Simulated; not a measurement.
# Reflection and absorption of Ba₂NH

Ba₂NH (space group R3̄m, No. 166), a = 4.026 Å and c = 20.493 Å. The program computed the response with r²SCAN, for independent particles, on a mesh of 8 × 8 × 8 k-points, with Gaussian lines of 0.25 eV full width. The curves follow from the dielectric function for the field along the optic axis.

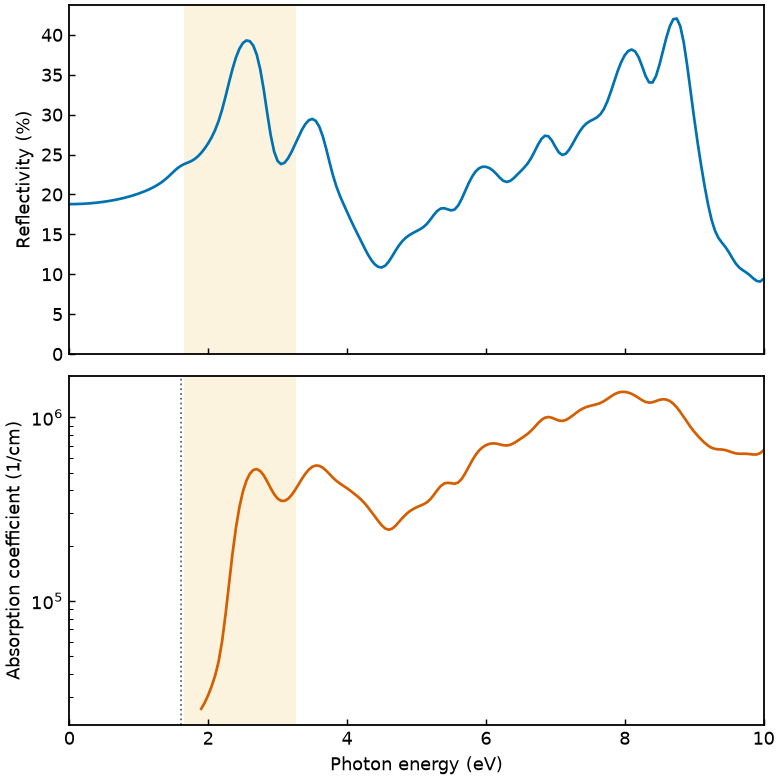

At normal incidence a surface in air reflects 20.1 % of light of 1.0 eV. In the range shown reflectivity peaks at 8.8 eV with 42 %. The dotted line marks the smallest vertical gap on the mesh, 1.61 eV. The absorption curve is drawn from 1.9 eV on, since nearer the gap the width of the lines shapes it. At 3.0 eV the coefficient is 360000 per cm, so the intensity falls to 1/e within 27.7 nm. Visible light is shaded.

Weak waves in the curves can still stem from the k-mesh. Excitons are missing, so measured absorption is stronger near its onset. Local fields are left out too. Since r²SCAN tends to underestimate gaps, a measured spectrum probably starts at higher energy, and what the run absorbs below the true gap is an error of the functional.

Cost of the run (SCF and optical response, r2SCAN, Ba2HN, 4 atoms, k-mesh 7×7×7, cutoff 500 eV, dense mesh 8×8×8): 52 s of wall time on 4 threads of Intel Xeon Platinum 8488C (Sapphire Rapids), shared host.
